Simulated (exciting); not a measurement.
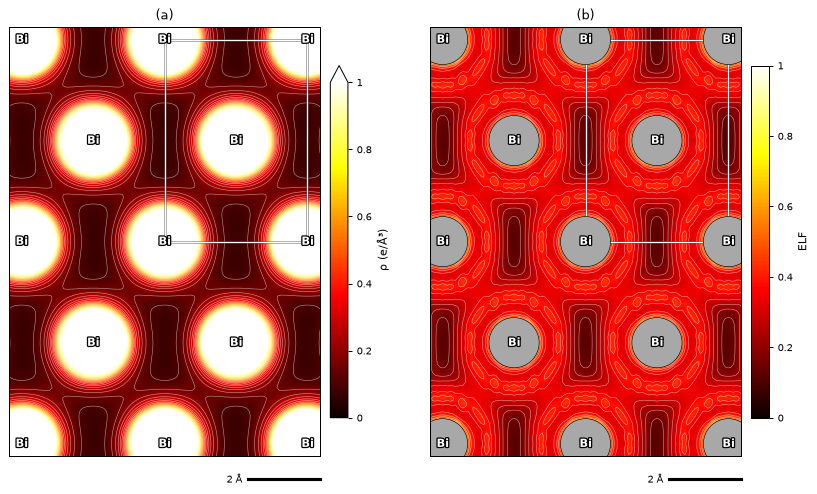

Figure 1: Bi. (a) electron density; (b) ELF on the (101) plane of the conventional cell. Grey discs cover the atomic cores in the ELF map.

Space group Im-3m; a structure from a database of computed crystals, not necessarily the ambient phase.

Method: exciting sodium, Kohn-Sham DFT of a periodic cell, PBEsol, all-electron LAPW+lo, shipped species files.

The calculation treats all electrons.

```yaml
crystal:
  lattice:
    - [3.96286, 0.00000, 0.00000]
    - [0.00000, 3.96286, 0.00000]
    - [0.00000, 0.00000, 3.96286]
  atoms:
    - { symbol: Bi, position: [0.00000, 0.00000, 0.00000] }
    - { symbol: Bi, position: [0.50000, 0.50000, 0.50000] }
```

Question: What do the fields say about this system?

Answer: Atoms in the plane: Bi.
Bi–Bi (3.43 Å): the density is about 0.15 e/Å³ at the midpoint; the ELF is about 0.35 at the midpoint.
Between the atoms the lowest density in this plane is 0.07 e/Å³.

Time and hardware: the PBEsol band structure behind this took 38 s (wall time) on one thread of Arm Neoverse V2. Launch command: `OMP_NUM_THREADS=1 exciting_smp`. The host was shared, so the time is rough.
